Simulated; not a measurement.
# K3YF6 (P2_1/c): V_K (site 2), q = +1

How does the lattice of K3YF6 (P2_1/c) respond to V_K (site 2) at charge +1, and which states lie at the filling edge? The model is a cell of 60 host atoms with 1 K taken out.

Calculated with an electronic-structure code; plane-wave PAW DFT, PBEsol; relaxation and single points of a defect supercell at fixed charge in a uniform background.

## 1. Set-up

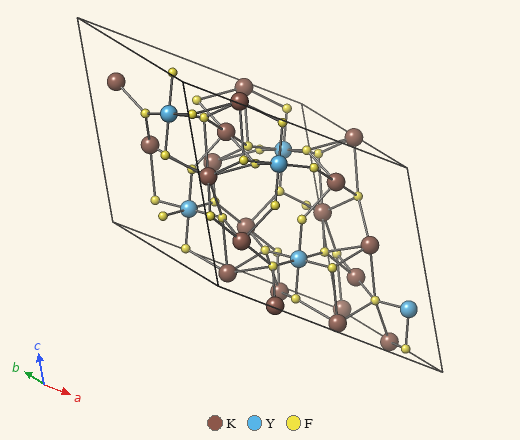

Start, viewed slightly off an axis; potassium brown, yttrium blue, fluorine yellow. Some periodic images of atoms are drawn too.

The cell holds 59 atoms: 17 K, 6 Y and 36 F. Its edges and angles: a = 14.166 Å, b = 9.071 Å, c = 10.839 Å, α = 67.1°, β = 120.0°, γ = 106.3°. It derives from K3YF6 (space group P2_1/c). Nearest the centre at fractional (0.425, 0.128, 0.742): F34 at 2.62 Å, F54 at 2.64 Å, F37 at 2.64 Å, F31 at 2.67 Å, F40 at 2.83 Å, F58 at 3.01 Å, F49 at 3.11 Å, F43 at 3.47 Å. The cell carries charge +1.

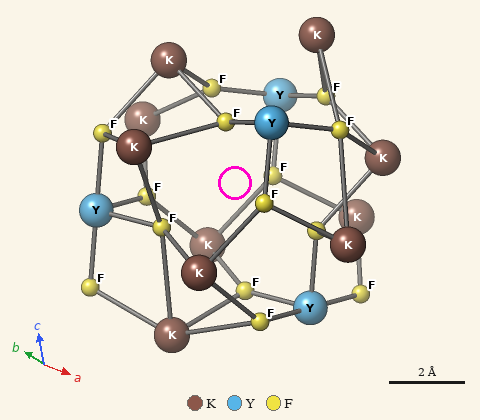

The atoms within 5 Å of the centre. A ring marks the centre wherever it is empty.

As a file:

```xyz
59
Lattice="12.5641 6.5432 -0.0336 -6.2821 6.5432 0.0168 -6.0781 0.0000 8.9747" Properties=species:S:1:pos:R:3 pbc="T T T"
K    -9.1487    6.8906    6.8140
K    -2.8666    6.8906    6.7972
K     3.4154    6.8906    6.7804
K    -6.2504    3.6190    6.6648
K     0.0316   10.1622    6.6480
K    -3.2114    6.1959    2.1775
K     3.0706    6.1959    2.1607
K     9.3527    6.1959    2.1439
K     0.1724    2.9243    2.3099
K     0.1724    9.4675    2.3099
K     6.4544    9.4675    2.2931
K    -6.1801    6.5432    4.4957
K     0.1020    6.5432    4.4789
K     6.3841    6.5432    4.4621
K    -3.1410    3.2716    0.0084
K     3.1410    3.2716   -0.0084
K     3.1410    9.8149   -0.0084
Y    -3.0390    3.2716    4.4873
Y     3.2430    3.2716    4.4705
Y     3.2430    9.8149    4.4705
Y     0.0000    0.0000    0.0000
Y     0.0000    6.5432    0.0000
Y     6.2821    6.5432   -0.0168
F    -0.7092    0.4224    2.0048
F    -0.7092    6.9657    2.0048
F     5.5728    6.9657    1.9880
F    -2.3298    3.6941    2.4825
F     3.9522    3.6941    2.4658
F     3.9522   10.2373    2.4658
F    -5.3688    6.1208    6.9699
F     0.9132    6.1208    6.9531
F     0.9132   12.6641    6.9531
F    -3.7482    2.8492    6.4921
F    -3.7482    9.3924    6.4921
F     2.5338    9.3924    6.4753
F    -7.1741    1.7454    8.2812
F    -7.1741    8.2887    8.2812
F    -0.8920    8.2887    8.2644
F    -8.2251    5.0171    5.1976
F    -1.9430    5.0171    5.1808
F     4.3390    5.0171    5.1640
F     1.0960    4.7978    0.6935
F     7.3781    4.7978    0.6767
F     7.3781   11.3411    0.6767
F    -4.1350    8.0694    3.7938
F     2.1470    8.0694    3.7771
F     8.4291    8.0694    3.7603
F    -4.7985    4.4427    4.0430
F     1.4836    4.4427    4.0262
F     1.4836   10.9860    4.0262
F     1.7594    1.1711    0.4443
F     1.7594    7.7143    0.4443
F     8.0415    7.7143    0.4275
F    -1.2796    2.1005    4.9317
F    -1.2796    8.6438    4.9317
F     5.0025    8.6438    4.9149
F    -7.8375    5.3722    8.5303
F    -1.5554    5.3722    8.5135
F    -1.5554   11.9154    8.5135
```

The host's dielectric constants go in as inputs: (2.04, 2.03, 2.02) for the electrons alone, principal values (6.99, 8.32, 23.13) with the ions, computed on the host (DFPT, PBEsol).

The cell's shortest repeat is 9.1 Å.

The total moment is held at 2 μB.

## 2. Relaxing the atoms, PBEsol

Each atom starts 0.05 Å or so off its site in a random direction. Forces are taken at one point at (¼, ¼, ¼). The cell holds 1 electron fewer than the neutral one, with a uniform background that keeps it neutral on the whole. The moment is locked at 2 μB to get this spin state; other moments, where tried, are runs of their own.

The input, qp1_M2.relax/input.yaml:

```yaml
crystal:
  lattice:
    - [12.56411558, 6.54324948, -0.03358046]
    - [-6.28205779, 6.54324948, 0.01679023]
    - [-6.07805911, 0.0, 8.9746594]
  atoms:
    - { symbol: K, position: [0.11001549, 0.94307041, 0.75789409] }
    - { symbol: K, position: [0.44334882, 0.60973708, 0.75789409] }
    - { symbol: K, position: [0.77668215, 0.27640374, 0.75789409] }
    - { symbol: K, position: [0.09204178, 0.46104412, 0.74210591] }
    - { symbol: K, position: [0.42537511, 0.12771078, 0.74210591] }
    - { symbol: K, position: [0.75870844, 0.79437745, 0.74210591] }
    - { symbol: K, position: [0.22331785, 0.72359626, 0.24210591] }
    - { symbol: K, position: [0.55665118, 0.39026292, 0.24210591] }
    - { symbol: K, position: [0.88998451, 0.05692959, 0.24210591] }
    - { symbol: K, position: [0.24129156, 0.20562255, 0.25789409] }
    - { symbol: K, position: [0.57462489, 0.87228922, 0.25789409] }
    - { symbol: K, position: [0.90795822, 0.53895588, 0.25789409] }
    - { symbol: K, position: [0.16666667, 0.83333333, 0.5] }
    - { symbol: K, position: [0.5, 0.5, 0.5] }
    - { symbol: K, position: [0.83333333, 0.16666667, 0.5] }
    - { symbol: K, position: [0.0, 0.5, 0.0] }
    - { symbol: K, position: [0.33333333, 0.16666667, 0.0] }
    - { symbol: K, position: [0.66666667, 0.83333333, 0.0] }
    - { symbol: "Y", position: [0.16666667, 0.33333333, 0.5] }
    - { symbol: "Y", position: [0.5, 0.0, 0.5] }
    - { symbol: "Y", position: [0.83333333, 0.66666667, 0.5] }
    - { symbol: "Y", position: [0.0, 0.0, 0.0] }
    - { symbol: "Y", position: [0.33333333, 0.66666667, 0.0] }
    - { symbol: "Y", position: [0.66666667, 0.33333333, 0.0] }
    - { symbol: F, position: [0.05599395, 0.00856767, 0.22357624] }
    - { symbol: F, position: [0.38932728, 0.67523434, 0.22357624] }
    - { symbol: F, position: [0.72266062, 0.341901, 0.22357624] }
    - { symbol: F, position: [0.1537138, 0.41084782, 0.27642376] }
    - { symbol: F, position: [0.48704713, 0.07751449, 0.27642376] }
    - { symbol: F, position: [0.82038046, 0.74418116, 0.27642376] }
    - { symbol: F, position: [0.27733938, 0.658099, 0.77642376] }
    - { symbol: F, position: [0.61067272, 0.32476566, 0.77642376] }
    - { symbol: F, position: [0.94400605, 0.99143233, 0.77642376] }
    - { symbol: F, position: [0.17961954, 0.25581884, 0.72357624] }
    - { symbol: F, position: [0.51295287, 0.92248551, 0.72357624] }
    - { symbol: F, position: [0.8462862, 0.58915218, 0.72357624] }
    - { symbol: F, position: [0.00569219, 0.26106281, 0.92226155] }
    - { symbol: F, position: [0.33902552, 0.92772948, 0.92226155] }
    - { symbol: F, position: [0.67235886, 0.59439615, 0.92226155] }
    - { symbol: F, position: [0.00547781, 0.76127719, 0.57773845] }
    - { symbol: F, position: [0.33881114, 0.42794386, 0.57773845] }
    - { symbol: F, position: [0.67214448, 0.09461053, 0.57773845] }
    - { symbol: F, position: [0.32764114, 0.40560385, 0.07773845] }
    - { symbol: F, position: [0.66097447, 0.07227052, 0.07773845] }
    - { symbol: F, position: [0.99430781, 0.73893719, 0.07773845] }
    - { symbol: F, position: [0.32785552, 0.90538947, 0.42226155] }
    - { symbol: F, position: [0.66118886, 0.57205614, 0.42226155] }
    - { symbol: F, position: [0.99452219, 0.23872281, 0.42226155] }
    - { symbol: F, position: [0.11680305, 0.56217338, 0.44987684] }
    - { symbol: F, position: [0.45013638, 0.22884005, 0.44987684] }
    - { symbol: F, position: [0.78346972, 0.89550672, 0.44987684] }
    - { symbol: F, position: [0.16918124, 0.00979519, 0.05012316] }
    - { symbol: F, position: [0.50251457, 0.67646186, 0.05012316] }
    - { symbol: F, position: [0.83584791, 0.34312853, 0.05012316] }
    - { symbol: F, position: [0.21653028, 0.10449328, 0.55012316] }
    - { symbol: F, position: [0.54986362, 0.77115995, 0.55012316] }
    - { symbol: F, position: [0.88319695, 0.43782662, 0.55012316] }
    - { symbol: F, position: [0.16415209, 0.65687147, 0.94987684] }
    - { symbol: F, position: [0.49748543, 0.32353814, 0.94987684] }
    - { symbol: F, position: [0.83081876, 0.99020481, 0.94987684] }
  supercell: [1, 1, 1]
  defects: [{ vacancy: 4 }]
total_charge: 1
basis:
  ecutwfc: 420
  xc_grid: 2
hamiltonian:
  xc: pbesol
kpoints:
  mp_grid: { grid: [1, 1, 1], shift: [0.25, 0.25, 0.25] }
magnetization:
  spin_polarized: true
  initial_magnetization: 2
  spin_locking: { lock_magnetization: hard }
scf:
  occupations: { method: fixed }
  max_iter: 80
output:
  forces: true
  charged_corrections:
    epsilon: [2.04, 2.03, 2.02]
    static_epsilon: [[8.87, 0.0, -5.17], [0.0, 8.32, 0.0], [-5.17, 0.0, 21.25]]
relax:
  f_tol: 0.02
  max_steps: 80
  random_displacement: { amplitude: 0.05, seed: 9685 }
checkpoint:
  write: "../qp1_M2.relax.run"
  compress: false
  write_wavefunctions: true
  write_every: 100000
```

The run is started by

```
dft run input.yaml --threads 4 --pin off --max-ram 7536MiB --backend cpu --events-out ev --progress --plain --runs-dir out
```

Numbers of over 12 decimals in the logs are rounded to 6 here.

What it wrote:

```text
[... repeated set-up lines and file paths are left out, and long positions are rounded to six places ...]
Engine: dft, x86_64-unknown-linux-gnu
Pseudopotentials: kind: paw
Pseudopotential: K, paw, valence charge 9, recommended cutoff 420 eV (normal), K.paw
Pseudopotential: Y, paw, valence charge 11, recommended cutoff 420 eV (normal), Y.paw
Pseudopotential: F, paw, valence charge 7, recommended cutoff 420 eV (normal), F.paw
Functional definition: PBEsol
  exchange = pbesol_x
  correlation = pbesol_c
Crystal: 59 atoms, lattice volume = 1104.709 Å³
Basis set: ecut = 420 eV, 21597 PW (Γ), exchange–correlation on 192×128×150 points (8 copies of the dense FFT grid, shifted against one another)
Bands: 295, of which v1, the nominal top of the filled ones, is band 235 counted from 1 (234 counted from 0)
Symmetry: 1 space group operations
k-points: 1
Non-local potential: K, projectors of the file, l = 0: 3, l = 1: 2, l = 2: 2
Non-local potential: Y, projectors of the file, l = 0: 3, l = 1: 2, l = 2: 2, l = 3: 1
Non-local potential: F, projectors of the file, l = 0: 2, l = 1: 2, l = 2: 1
PAW form: soft (Blöchl's): semilocal exchange-correlation on the pseudo side does not see the compensation charge
PAW frozen core: K, regenerated for the run's functional, and the local potential with it (the file was generated under x = pbe(κ = 0.804, μ = 0.219515), c = pbe(β = 0.066725))
PAW frozen core: Y, regenerated for the run's functional, and the local potential with it (the file was generated under x = pbe(κ = 0.804, μ = 0.219515), c = pbe(β = 0.066725))
PAW frozen core: F, regenerated for the run's functional, and the local potential with it (the file was generated under x = pbe(κ = 0.804, μ = 0.219515), c = pbe(β = 0.066725))
PAW one-centre angular grid: K, 110 points (default); XC on 64 Gauss nodes
PAW one-centre angular grid: Y, 590 points (default); XC on 64 Gauss nodes
PAW one-centre angular grid: F, 110 points (default); XC on 64 Gauss nodes
Initial density: superposition of atomic densities (chi_scale 0.1, normalization cell, long waves kept (reshape's long-wave potential 0.59 eV rms))
Starting moments: Σ|m| = 2 μB on 59 of 59 sites
Initial wavefunctions: pseudopotential atomic-orbital guess
Functional: x = pbesol(κ = 0.804, μ = 0.123457), c = pbesol(β = 0.046)
SCF iter   1: F=—  HF=-77516.570360 eV  |F-HF|=—  |Δ(HF+E_count)|=         —  Δρ=7.89e-2 (↑7.03e-2 ↓7.89e-2)  dr2=2.29e2  dr2_m=1.88e0  M=2.000 μB ∫|m|=2.189 μB  β_m=0.30  ethr=3.10e-3  ⟨swp⟩=6.0  Hψ=1750  notcnv=0  defer=112
preconditioner: auto → Resta (q_TF=auto, 2.366 Å⁻¹)  ε∞=3.4  [insulator: Δε(μ)=0.150 eV  Ē_g=14.238 eV  n_scr=250 (ndim 8)  ℏωp=22.0 eV  f_vac=0.023  ε∞_Penn≈3.4]
spin=Collinear: Resta preconditioning applied to the charge; magnetization (m = ρ↑ − ρ↓) channel mixes plain (no charge-response kernel on spin).
SCF iter   2: F=—  HF=-77466.297358 eV  |F-HF|=—  |Δ(HF+E_count)|=    5.03e1  Δρ=4.00e-2 (↑2.18e-2 ↓4.00e-2)  dr2=4.90e1  dr2_m=2.55e0  M=2.000 μB ∫|m|=2.210 μB  β_m=0.35  ethr=3.10e-3  ⟨swp⟩=3.0  Hψ=1301  notcnv=0  defer=116
SCF iter   3: F=—  HF=-77458.441579 eV  |F-HF|=—  |Δ(HF+E_count)|=    7.86e0  Δρ=3.51e-2 (↑1.47e-2 ↓3.51e-2)  dr2=2.82e1  dr2_m=2.00e0  M=2.000 μB ∫|m|=2.223 μB  β_m=0.34  ethr=3.10e-3  ⟨swp⟩=2.5  Hψ=1061  notcnv=0  defer=116
SCF iter   4: F=—  HF=-77454.163951 eV  |F-HF|=—  |Δ(HF+E_count)|=    4.28e0  Δρ=3.11e-2 (↑8.83e-3 ↓3.11e-2)  dr2=1.64e1  dr2_m=2.05e0  M=2.000 μB ∫|m|=2.258 μB  β_m=0.45  ethr=3.10e-3  ⟨swp⟩=2.0  Hψ=980  notcnv=0  defer=116
SCF iter   5: F=—  HF=-77453.791323 eV  |F-HF|=—  |Δ(HF+E_count)|=   3.73e-1  Δρ=3.43e-2 (↑1.01e-2 ↓3.43e-2)  dr2=2.25e1  dr2_m=2.13e0  M=2.000 μB ∫|m|=2.263 μB  β_m=0.37  ethr=3.10e-3  ⟨swp⟩=2.0  Hψ=1060  notcnv=0  defer=116
SCF iter   6: F=—  HF=-77453.781885 eV  |F-HF|=—  |Δ(HF+E_count)|=   9.44e-3  Δρ=4.59e-2 (↑7.10e-3 ↓4.59e-2)  dr2=3.62e1  dr2_m=4.35e0  M=2.000 μB ∫|m|=2.323 μB  β_m=0.27  ethr=3.10e-3  ⟨swp⟩=2.0  Hψ=1060  notcnv=0  defer=116
SCF iter   7: F=—  HF=-77452.446460 eV  |F-HF|=—  |Δ(HF+E_count)|=    1.34e0  Δρ=2.91e-2 (↑5.04e-3 ↓2.91e-2)  dr2=1.23e1  dr2_m=2.07e0  M=2.000 μB ∫|m|=2.353 μB  β_m=0.31  ethr=3.10e-3  ⟨swp⟩=2.0  Hψ=761  notcnv=0  defer=116
SCF iter   8: F=—  HF=-77452.180281 eV  |F-HF|=—  |Δ(HF+E_count)|=   2.66e-1  Δρ=2.25e-2 (↑4.42e-3 ↓2.25e-2)  dr2=7.43e0  dr2_m=1.11e0  M=2.000 μB ∫|m|=2.276 μB  β_m=0.33  ethr=2.61e-3  ⟨swp⟩=1.0  Hψ=630  notcnv=0  defer=114
SCF iter   9: F=—  HF=-77451.929269 eV  |F-HF|=—  |Δ(HF+E_count)|=   2.51e-1  Δρ=2.47e-2 (↑3.68e-3 ↓2.47e-2)  dr2=8.46e0  dr2_m=1.50e0  M=2.000 μB ∫|m|=2.323 μB  β_m=0.31  ethr=1.58e-3  ⟨swp⟩=1.5  Hψ=585  notcnv=0  defer=115
SCF iter  10: F=—  HF=-77451.817147 eV  |F-HF|=—  |Δ(HF+E_count)|=   1.12e-1  Δρ=2.02e-2 (↑3.72e-3 ↓2.02e-2)  dr2=5.32e0  dr2_m=8.92e-1  M=2.000 μB ∫|m|=2.274 μB  β_m=0.30  ethr=1.58e-3  ⟨swp⟩=1.5  Hψ=631  notcnv=0  defer=116
SCF iter  11: F=—  HF=-77451.687874 eV  |F-HF|=—  |Δ(HF+E_count)|=   1.29e-1  Δρ=2.07e-2 (↑2.75e-3 ↓2.07e-2)  dr2=5.37e0  dr2_m=1.06e0  M=2.000 μB ∫|m|=2.297 μB  β_m=0.30  ethr=1.13e-3  ⟨swp⟩=2.0  Hψ=481  notcnv=0  defer=115
[...]
relax step   6: F+E_penalty+E_count = -77452.28198465 eV  Δ(F+E_penalty+E_count) = -9.696e-4 eV  max|allowed force component| = 1.429e-2 eV/Å  Δτ_max = 0.0310 Å  (59 SCF iters, accepted)
relax step   7: F+E_penalty+E_count = -77452.28246017 eV  Δ(F+E_penalty+E_count) = -4.755e-4 eV  max|allowed force component| = 1.593e-2 eV/Å  Δτ_max = 0.0311 Å  (57 SCF iters, accepted)
relax step   8: F+E_penalty+E_count = -77452.28275063 eV  Δ(F+E_penalty+E_count) = -2.905e-4 eV  max|allowed force component| = 3.055e-2 eV/Å  Δτ_max = 0.0412 Å  (52 SCF iters, accepted)
relax step   9: F+E_penalty+E_count = -77452.28299363 eV  Δ(F+E_penalty+E_count) = -2.430e-4 eV  max|allowed force component| = 2.044e-2 eV/Å  Δτ_max = 0.0089 Å  (37 SCF iters, dr2 threshold 9.33e-7 eV, accepted)
[...]
relax step  10: F+E_penalty+E_count = -77452.28314343 eV  Δ(F+E_penalty+E_count) = -1.498e-4 eV  max|allowed force component| = 9.927e-3 eV/Å  Δτ_max = 0.0078 Å  (38 SCF iters, accepted)
NSCF: frozen V_eff on 1 k-points
the band table was solved once a step of the walk had ended and its energy, with any forces and stress, was formed, with the checks that follow a solve (2547 applications of the Hamiltonian). They found nothing against the state; [...]
SCF converged after 38 iterations
Stability checked in part: among states of this total moment the steps that led to this state did not find it unstable. No probe was made; neither looks for a lower state of another moment (fixed_total_moment; see scf.lower_state_search)
Magnetization: 2.0000 μB (236.0000 up, 234.0000 down)
Absolute magnetization: 2.1632 μB (∫|ρ↑−ρ↓|, with the PAW one-centre terms)
Spin contamination: 0.0014 ħ² per cell (⟨S²⟩ above its minimum at these occupations)
Per-site moments (μB) at R_I (Å): [(-3.0989253480252614e-5, 1.082948), (0.000125718, 1.052004), (-3.728687969953785e-5, 1.081540), [... 56 left out ...]
Free energy (F): -77452.283143 eV
Harris-Foulkes:  -77452.283143 eV  (|F-HF|=1.64e-9)
Internal energy: -77452.283143 eV  (E = F + TS)
E sigma→0 (E₀):  -77452.283143 eV
Fermi energy:    0.527431 (↑ 0.456434, ↓ 0.527431) eV
--- Per-component energies (eV) ---
  E_band       = -4094.208777
  E_kinetic    = 13576.819331
  E_local      = -38463.007877  (includes V_loc(G=0)·N_el)
  E_nonlocal   = 3191.585410
  E_hartree    = 14213.753674
  E_xc         = -6143.666032
  E_vxc        = -7638.463747  (∫ρ·V_xc dr)
  E_paw        = -36556.748639  (= ΣΔE_a)
  E_vpaw       = -3188.722310  (= ΣTr[D̂ρ^β])
  E_aug_tail   = 0.072960  (compensation charges beyond the density's cutoff)
  E_ewald      = -27275.346590
  E_core_change = 4.254619  (= ΣΔE_core)
  E_smearing   = -0.000000  (= −TS)
  E_closure    = 0.000000  (closes the sum)
  E_deformation_potential = 11.953583  (in the stress; not in F)
  Σ components = -77452.283143   (vs F -77452.283143, Δ=0.00e0)
--- Forces (eV/Å), atoms counted from 1 ---
  atom   1  K     -0.00074512     0.00067685    -0.00038675
  atom   2  K     -0.00022891     0.00089502     0.00129219
  [... 10 atoms left out ...]
  atom  13  K      0.00040254     0.00028634    -0.00053236
  [... 9 atoms left out ...]
  atom  23  Y     -0.00483963     0.00113356     0.00992682
  [... 7 atoms left out ...]
  atom  31  F      0.00052929     0.00037214    -0.00575443
  [... 2 atoms left out ...]
  atom  34  F      0.00001568     0.00181906     0.00076717
  [... 2 atoms left out ...]
  atom  37  F      0.00046674    -0.00250725    -0.00036490
  [... 2 atoms left out ...]
  atom  40  F     -0.00095350    -0.00109287    -0.00119912
  [... 2 atoms left out ...]
  atom  43  F      0.00130355    -0.00071939     0.00114150
  [... 5 atoms left out ...]
  atom  49  F     -0.00035247     0.00091682    -0.00170724
  [... 4 atoms left out ...]
  atom  54  F     -0.00175287     0.00188064    -0.00017931
  [... 3 atoms left out ...]
  atom  58  F     -0.00064598    -0.00020294    -0.00180536
  [... 1 atom left out ...]
  max |Σ_I F_I| component: 1.08e-5 eV/Å
--- Charged-cell corrections in eV (Makov–Payne, q = +1.000 e, ε = [[8.870, 0.000, -5.170], [0.000, 8.320, 0.000], [-5.170, 0.000, 21.250]]) ---
  F (periodic)     = -77452.283143  (uncorrected; the corrections below are reported, never added to it)
  E_corr1          = +0.161852  (monopole, q²α_M/2ε̄L, of the cell on which ε is isotropic)
  F Makov-Payne    = -77452.121291  (F + E_corr1; no measured alignment; for a localised charge, not one spread in a band: unchecked)
  no potential alignment in this run, which stands beside a crystal: run the host's input off dft write-host-input, and read the two finished runs by dft place-levels (neither reads a slab, a wire or a sheet, whose cell leaves a vacuum)
--- Band table (eV) ---
  k-point 0 ↑: bands = ["-37.0871", "-37.0757", "-37.0592", "-37.0472", [... 287 left out ...] "11.6359", "11.6714", "11.7197", "11.7317"]
  k-point 0 ↓: bands = ["-37.0898", "-37.0784", "-37.0621", "-37.0499", [... 287 left out ...] "11.6422", "11.6780", "11.7266", "11.7389"]
--- Relaxed structure (10 steps of the walk, 10 accepted, 0 SCFs on fresh bases) ---
  F+E_penalty+E_count = -77452.28314343 eV   max|allowed force component| = 9.927e-3 eV/Å
  atoms:
    - { symbol: K, position: [0.109583, 0.943672, 0.753075] }
    - { symbol: K, position: [0.440045, 0.606029, 0.762480] }
    [... 10 atoms left out ...]
    - { symbol: K, position: [0.494569, 0.489433, 0.503127] }
    [... 9 atoms left out ...]
    - { symbol: Y, position: [0.665800, 0.326591, 0.004539] }
    [... 7 atoms left out ...]
    - { symbol: F, position: [0.619315, 0.351746, 0.777137] }
    [... 2 atoms left out ...]
    - { symbol: F, position: [0.541059, 0.889060, 0.725727] }
    [... 2 atoms left out ...]
    - { symbol: F, position: [0.323142, 0.915412, 0.930856] }
    [... 2 atoms left out ...]
    - { symbol: F, position: [0.323992, 0.483725, 0.543129] }
    [... 2 atoms left out ...]
    - { symbol: F, position: [0.668411, 0.068725, 0.089925] }
    [... 5 atoms left out ...]
    - { symbol: F, position: [0.454181, 0.240306, 0.422976] }
    [... 4 atoms left out ...]
    - { symbol: F, position: [0.193568, 0.103149, 0.534345] }
    [... 3 atoms left out ...]
    - { symbol: F, position: [0.506988, 0.345741, 0.972663] }
    [... 1 atom left out ...]
```

The job ended after 8.3 min (4 threads of Intel Xeon 6975P-C (Granite Rapids), shared host; peak memory 3.6 GiB; 32 min of CPU time).

(Part 1 of 2 ends here.)

[Logs are printed without paths, hosts, clocks, repeated set-up lines and the standing remarks that a program may print on its own settings, such as how far it seeks lower states.]

[Hosts, paths, dates, database ids (printed as entryN), source tags and the programs' standing remarks are cut or masked in the printed files.]

[A defect's name tells the site on which it was built; relaxed atoms can leave that site.]

[For some hosts the program warned that the k-mesh of the response run may be too coarse for force constants and the static dielectric constant; such warnings are not shown here.]
